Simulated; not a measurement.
# Single-point calculation, with input and output: CH4ClOSV

CH4ClOSV, computed with UKS PBE0-DH/ANO-RCC-VTZP.

The geometry comes from this level: PBE0-D4/def2-TZVP.

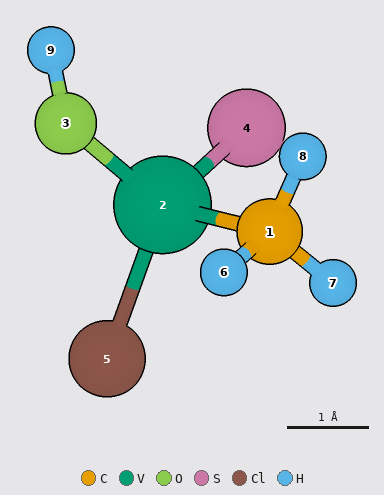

The structure as given in the input (ball-and-stick view, seen at a tilt; atoms are numbered from 1 in the order of the input). Sticks mark near contacts. Bond lengths as drawn: Cl–V 2.15 Å, C–H 1.09 to 1.10 Å, C–V 1.99 Å, H–O 0.96 Å, O–V 1.74 Å and S–V 1.99 Å.

**Input**
```yaml
crystal:
  periodic: [false, false, false]
  atoms:
    - {symbol: C, position_ang: [-1.230703, -0.211687, -0.267653]}
    - {symbol: V, position_ang: [0.683680, 0.325186, -0.108555]}
    - {symbol: O, position_ang: [1.159014, -0.139863, 1.495590]}
    - {symbol: S, position_ang: [1.589487, -0.772864, -1.500312]}
    - {symbol: Cl, position_ang: [0.775869, 2.430242, -0.522131]}
    - {symbol: H, position_ang: [-1.736645, 0.369916, 0.510182]}
    - {symbol: H, position_ang: [-1.595889, 0.057588, -1.259642]}
    - {symbol: H, position_ang: [-1.349261, -1.280815, -0.091785]}
    - {symbol: H, position_ang: [1.792947, -0.824104, 1.727208]}
basis:
  gaussian: {orbitals: ANO-RCC-VTZP}
magnetization: {spin_polarized: true, initial_magnetization: 0}
hamiltonian: {xc: {name: PBE0-DH}}
```

Machine: 4 threads of Intel Xeon @ 2.60GHz, 23 GiB of memory available, shared host.

Launch command:
```bash
dft run in.yaml --threads 4 --pin off --events-out ev --progress --plain --max-ram 10444MiB
```

**What the program printed**
```
Functional definition: PBE0-DH
  name "PBE0-DH"
  cite "Brémond & Adamo, J. Chem. Phys. 135, 024106 (2011) doi:10.1063/1.3604569"
  cite "Perdew, Burke & Ernzerhof, Phys. Rev. Lett. 77, 3865 (1996) doi:10.1103/PhysRevLett.77.3865"
  parameter a = 1/2
  parameter c = 1/8
  exchange = (1 - a)*pbe_x + a*exact_x
  correlation = (1 - c)*pbe_c + c*(mp2_os + mp2_ss)
1521 factors; integrals over basis functions are off by at most 1.1e-3 eV
mean field evaluation 1: about -52380.1500 eV, gradient 5.1e1 eV
mean field evaluation 2: about -52380.2732 eV, gradient 5.1e1 eV
mean field evaluation 4: about -52386.0732 eV, gradient 2.9e1 eV
mean field evaluation 8: about -52389.5556 eV, gradient 2.8e-1 eV
mean field evaluation 16: about -52389.5638 eV, gradient 1.9e-3 eV
mean field evaluation 32: about -52389.5435 eV, gradient 4.9e-1 eV
mean field -52389.56382800 eV, -1925.2809597572 hartree, gradient 8.1e-6 eV, S^2 0.000000; 6 other end points of the search recorded, 0 dependent functions left out
17 core orbitals not correlated: weight in the atoms' cores, before any rotation towards them, 1.000 or more for the frozen orbitals, at most 0.000 for the correlated occupied ones
reference -52389.56386953 eV, -1925.2809612833 hartree; 20, 20 occupied and 206, 206 virtual orbitals, 1521 factors
second order -53.27630999 eV of doubles, -0.00000000 eV of singles
Total energy: -52396.22340828 eV, -1925.5256948183 hartree
Relativity: scalar
```

**Key numbers**

```tsv
quantity	value
outcome	converged
total energy	−52396.2234 eV
mean-field energy	−52389.5639 eV
SCF solution under orbital rotations	stable
wall time	38 s (CPU time 2.4 min)
peak memory	1.2 GiB
```
